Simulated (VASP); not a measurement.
**CdF2: X-ray absorption with a core hole**

What does the core hole do to the absorption edge in CdF2? The cell has space group Fm-3m. The start is a cell from a database of measured crystal structures.

Calculated with VASP 6.6.1; PBE; plane waves and PAW (F, Cd, F), in the first sound run; inputs show where later runs differ.

## (1) The starting structure

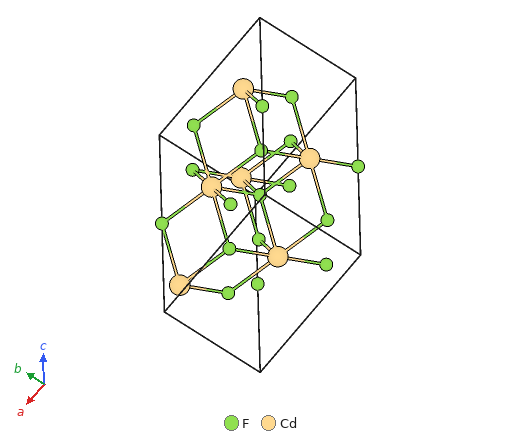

The starting structure, seen from a free direction (fluorine green, cadmium orange). Bonds to atoms that aren't drawn are left out. Some periodic images of atoms are drawn too.

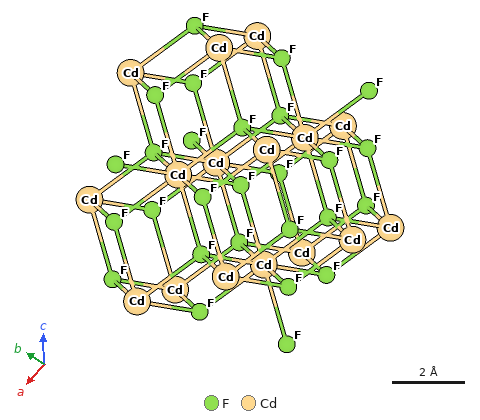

The atoms within 5 Å of the centre.

## (2) Supercell without a hole

The cell without a hole gives, with ICORELEVEL = 1, the Kohn-Sham core levels of the initial state. It is a supercell, which puts a hole 6.6 Å from its nearest image.

INCAR reads:

```
SYSTEM = CdF2
PREC = Accurate
ENCUT = 400
EDIFF = 1E-05
NELM = 100
ISMEAR = 0
SIGMA = 0.05
LREAL = .FALSE.
ALGO = Normal
GGA = PE
NBANDS = 96
LWAVE = .FALSE.
LCHARG = .FALSE.
KPAR = 2
NCORE = 4
ICORELEVEL = 1
```

POSCAR reads:

```
CdF2
1.0
   -2.6940000000     -2.6940000000     -5.3880000000
   -2.6940000000     -2.6940000000      5.3880000000
   -2.6940000000      5.3880000000      2.6940000000
F Cd F
1 6 11
Direct
    0.5416666667      0.6250000000      0.3333333333
    0.6666666667      0.0000000000      0.3333333333
    0.5000000000      0.5000000000      0.0000000000
    0.0000000000      0.0000000000      0.0000000000
    0.8333333333      0.5000000000      0.6666666667
    0.3333333333      0.0000000000      0.6666666667
    0.1666666667      0.5000000000      0.3333333333
    0.3750000000      0.1250000000      0.0000000000
    0.8750000000      0.6250000000      0.0000000000
    0.7083333333      0.1250000000      0.6666666667
    0.2083333333      0.6250000000      0.6666666667
    0.0416666667      0.1250000000      0.3333333333
    0.2916666667      0.8750000000      0.3333333333
    0.1250000000      0.3750000000      0.0000000000
    0.6250000000      0.8750000000      0.0000000000
    0.4583333333      0.3750000000      0.6666666667
    0.9583333333      0.8750000000      0.6666666667
    0.7916666667      0.3750000000      0.3333333333
```

KPOINTS reads:

```
Automatic mesh
0
Gamma
3 3 3
0 0 0
```

The projector-augmented-wave data sets are F, Cd and F (PBE family, release 64).

Run with:

```
> mpirun -np 8 vasp_std
```

The log of the run:

```text
[banner, memory and clock lines left out]
running    8 mpi-ranks, on    1 nodes
 distrk:  each k-point on    4 cores,    2 groups
 distr:  one band on    4 cores,    1 groups

 POSCAR found type information on POSCAR F CdF
 POSCAR found :  3 types and      18 ions
|                                                                             |
|               ----> ADVICE to this user running VASP <----                  |
|                                                                             |
|     You have a (more or less) 'large supercell' and for larger cells it     |
|     might be more efficient to use real-space projection operators.         |
|     Therefore, try LREAL= Auto in the INCAR file.                           |
|     Mind: For very accurate calculation, you might also keep the            |
|     reciprocal projection scheme (i.e. LREAL=.FALSE.).                      |
|                                                                             |

 LDA part: xc-table for (Slater+PW92), standard interpolation
 POSCAR, INCAR and KPOINTS ok, starting setup
 FFT: planning ... GRIDC
 FFT: planning ... GRID_SOFT
 FFT: planning ... GRID
 WAVECAR not read
 entering main loop
       N       E                     dE             d eps       ncg     rms          rms(c)
DAV:   1     0.131238454691E+04    0.13124E+04   -0.77667E+04  1960   0.137E+03
DAV:   2     0.157901753297E+02   -0.12966E+04   -0.12484E+04  2096   0.410E+02
DAV:   3    -0.742531308203E+02   -0.90043E+02   -0.89412E+02  2152   0.119E+02
DAV:   4    -0.751270894133E+02   -0.87396E+00   -0.87315E+00  2088   0.126E+01
DAV:   5    -0.751318768098E+02   -0.47874E-02   -0.47868E-02  2088   0.850E-01    0.248E+01
DAV:   6    -0.652181591123E+02    0.99137E+01   -0.29525E+01  2656   0.444E+01    0.180E+01
DAV:   7    -0.654542351219E+02   -0.23608E+00   -0.54302E+00  2000   0.102E+01    0.108E+01
DAV:   8    -0.654001365533E+02    0.54099E-01   -0.10042E+00  2048   0.454E+00    0.197E+00
DAV:   9    -0.653275911333E+02    0.72545E-01   -0.26365E-01  2624   0.313E+00    0.227E-01
DAV:  10    -0.653319791759E+02   -0.43880E-02   -0.30120E-02  2040   0.879E-01    0.394E-01
DAV:  11    -0.653324112070E+02   -0.43203E-03   -0.59378E-04  2136   0.117E-01    0.147E-01
DAV:  12    -0.653329453434E+02   -0.53414E-03   -0.45571E-04  2032   0.919E-02    0.474E-02
DAV:  13    -0.653329642217E+02   -0.18878E-04   -0.24939E-05  1824   0.220E-02    0.252E-02
DAV:  14    -0.653329653941E+02   -0.11724E-05   -0.83679E-06  1344   0.192E-02
   1 F= -.65332965E+02 E0= -.65332965E+02  d E =-.890330E-12
```

Elapsed: 13 s, on 8 MPI ranks of Intel Xeon 6975P-C (Granite Rapids), shared host; peak memory 1.6 GiB; 90 s of CPU time.

The logs omit lines about the potential files and the build; timing stands in the text.

Parts of OUTCAR (step 2):

```text
ion  position               nearest neighbor table
   1  0.542  0.625  0.333-   3 2.33   2 2.33   5 2.33   7 2.33
   2  0.667  0.000  0.333-  15 2.33   8 2.33  12 2.33  13 2.33   1 2.33  17 2.33  18 2.33  10 2.33

  LATTYP: Found a base centered monoclinic cell.
 ALAT       =     6.5989253671
 B/A-ratio  =     1.7320508076
 C/A-ratio  =     1.0000000000
 COS(beta)  =    -0.3333333333

 Subroutine GETGRP returns: Found  2 space group operations
 (whereof  1 operations were pure point group operations)

The static configuration has the point symmetry C_1 .
 The point group associated with its full space group is C_1h.

 Found     10 irreducible k-points:

   k-points           NKPTS =     10   k-points in BZ     NKDIM =     10   number of bands    NBANDS=     96

   dimension x,y,z NGX =    48 NGY =   48 NGZ =   48
   dimension x,y,z NGXF=    96 NGYF=   96 NGZF=   96

   ENCUT  =  400.0 eV  29.40 Ry    5.42 a.u.  10.76 10.76 10.76*2*pi/ulx,y,z

   NELECT =     156.0000    total number of electrons

 k-points in reciprocal lattice and weights: Automatic mesh
   0.00000000  0.00000000  0.00000000       0.037
   0.33333333 -0.00000000 -0.00000000       0.148
   0.00000000  0.33333333  0.00000000       0.074
   0.33333333  0.33333333  0.00000000       0.148
  -0.33333333  0.33333333  0.00000000       0.148
   0.00000000  0.00000000  0.33333333       0.074
   0.33333333 -0.00000000  0.33333333       0.074
   0.00000000  0.33333333  0.33333333       0.148
   0.33333333  0.33333333  0.33333333       0.074
   0.33333333 -0.33333333  0.33333333       0.074

 the core state eigenenergies are
   1-  1s   -653.3926
   2-  1s -26513.0496  2s  -3930.1465  2p  -3525.3992  3s   -727.1885  3p   -594.4768
       3d   -386.9043  4s    -99.6938  4p    -60.8081
   3-  1s -26513.0496  2s  -3930.1465  2p  -3525.3992  3s   -727.1885  3p   -594.4768
       3d   -386.9042  4s    -99.6938  4p    -60.8081
   4-  1s -26513.0496  2s  -3930.1465  2p  -3525.3992  3s   -727.1885  3p   -594.4768
       3d   -386.9042  4s    -99.6938  4p    -60.8081
   5-  1s -26513.0496  2s  -3930.1465  2p  -3525.3992  3s   -727.1885  3p   -594.4768
       3d   -386.9042  4s    -99.6938  4p    -60.8081
   6-  1s -26513.0496  2s  -3930.1465  2p  -3525.3992  3s   -727.1885  3p   -594.4768
       3d   -386.9042  4s    -99.6938  4p    -60.8081
   7-  1s -26513.0496  2s  -3930.1465  2p  -3525.3991  3s   -727.1885  3p   -594.4768
       3d   -386.9042  4s    -99.6938  4p    -60.8081
   8-  1s   -653.3925
   9-  1s   -653.3924
  10-  1s   -653.3925
  11-  1s   -653.3924
  12-  1s   -653.3928
  13-  1s   -653.3922
  14-  1s   -653.3924
  15-  1s   -653.3927
  16-  1s   -653.3924
  17-  1s   -653.3927
  18-  1s   -653.3926

 E-fermi :  -1.1210

 k-point     1 :       0.0000    0.0000    0.0000
  band No.  band energies     occupation
    ...
     74      -1.6942      2.00000
     75      -1.5944      2.00000
     76      -1.5943      2.00000
     77      -1.4609      2.00000
     78      -1.4609      2.00000
     79       1.7516      0.00000
     80       5.8586      0.00000
     81       6.4519      0.00000
     82       6.4519      0.00000
     83       6.4732      0.00000
    ...

 k-point     2 :       0.3333   -0.0000   -0.0000
  band No.  band energies     occupation
    ...
     74      -1.6314      2.00000
     75      -1.6108      2.00000
     76      -1.5388      2.00000
     77      -1.4728      2.00000
     78      -1.4069      2.00000
     79       2.9405      0.00000
     80       5.1028      0.00000
     81       6.0105      0.00000
     82       6.0928      0.00000
     83       6.2136      0.00000
    ...

 k-point     3 :       0.0000    0.3333    0.0000
  band No.  band energies     occupation
    ...
     74      -1.6941      2.00000
     75      -1.5944      2.00000
     76      -1.5944      2.00000
     77      -1.4609      2.00000
     78      -1.4609      2.00000
     79       2.7171      0.00000
     80       4.6057      0.00000
     81       6.4519      0.00000
     82       6.4519      0.00000
     83       6.4732      0.00000
    ...

  Total       -5.2296690     -5.2296690     -5.1898439     -0.0196659      0.0184861      0.0184861
  in kB      -35.7117198    -35.7117198    -35.4397669     -0.1342922      0.1262356      0.1262357
  external PRESSURE =     -35.6210688 kB  Pullay stress =       0.0000000 kB

  energy-cutoff  :      400.00
  volume of cell :      234.62
      direct lattice vectors                 reciprocal lattice vectors
    -2.694000000 -2.694000000 -5.388000000    -0.154664687 -0.030932937 -0.092798812
    -2.694000000 -2.694000000  5.388000000    -0.092798812 -0.092798812  0.092798812
    -2.694000000  5.388000000  2.694000000    -0.123731750  0.123731750  0.000000000

 POSITION                                       TOTAL-FORCE (eV/Angst)
 -----------------------------------------------------------------------------------
     -4.04100     -1.34700      1.34700        -0.000094     -0.000094      0.000248
     -2.69400     -0.00000     -2.69400         0.000013      0.000013      0.000018
     -2.69400     -2.69400      0.00000         0.000015     -0.000007     -0.000003
      0.00000      0.00000      0.00000        -0.000005     -0.000001     -0.000011
     -5.38800      0.00000      0.00000        -0.000007      0.000015     -0.000003
     -2.69400      2.69400      0.00000        -0.000001     -0.000005     -0.000011
     -2.69400     -0.00000      2.69400        -0.000014     -0.000014      0.000012
     -1.34700     -1.34700     -1.34700        -0.000079     -0.000095      0.000262
     -4.04100     -4.04100     -1.34700        -0.000075     -0.000081      0.000287
     -4.04100      1.34700     -1.34700        -0.000095     -0.000079      0.000262
     -4.04100      1.34700      4.04100        -0.000081     -0.000075      0.000287
     -1.34700      1.34700      1.34700        -0.000073     -0.000073      0.000294
     -4.04100     -1.34700      4.04100         0.000079      0.000079     -0.000268
     -1.34700     -1.34700      1.34700         0.000080      0.000100     -0.000277
     -4.04100     -4.04100      1.34700         0.000066      0.000087     -0.000269
     -4.04100      1.34700      1.34700         0.000100      0.000080     -0.000277
     -6.73500     -1.34700      1.34700         0.000087      0.000066     -0.000269
     -4.04100     -1.34700     -1.34700         0.000085      0.000085     -0.000281
 -----------------------------------------------------------------------------------
    total drift:                                0.000002     -0.000004     -0.000004

  FREE ENERGIE OF THE ION-ELECTRON SYSTEM (eV)
  ---------------------------------------------------
  free  energy   TOTEN  =       -65.3329653941 eV

  energy  without entropy=      -65.3329653941  energy(sigma->0) =      -65.33296539

[... 3 further parts left out ...]
```

These are scalar-relativistic Kohn-Sham levels of the ground state, with no core hole, so they are not binding energies.

This step gave:

| Property | Result |
| --- | --- |
| free energy (TOTEN) | -65.3330 eV |
| Fermi energy | -1.121 eV |
| pressure | -3.562 GPa |

The two shallowest core shells, for the first atom of each element alone. Core levels, by row:

```tsv
atom	shell	level below the valence-band top (eV)
F1	1s	652
Cd2	4s	98.34
Cd2	4p	59.45
```

(Continued in part 2 of 3.)

[Lines on the potential files, build, host, timing and source positions are cut from VASP's logs without a mark.]

[Logs are printed without paths, hosts, clocks, repeated set-up lines and the standing remarks that a program may print on its own settings, such as how far it seeks lower states.]

[Hosts, paths, dates, database ids (printed as entryN), source tags and the programs' standing remarks are cut or masked in the printed files.]
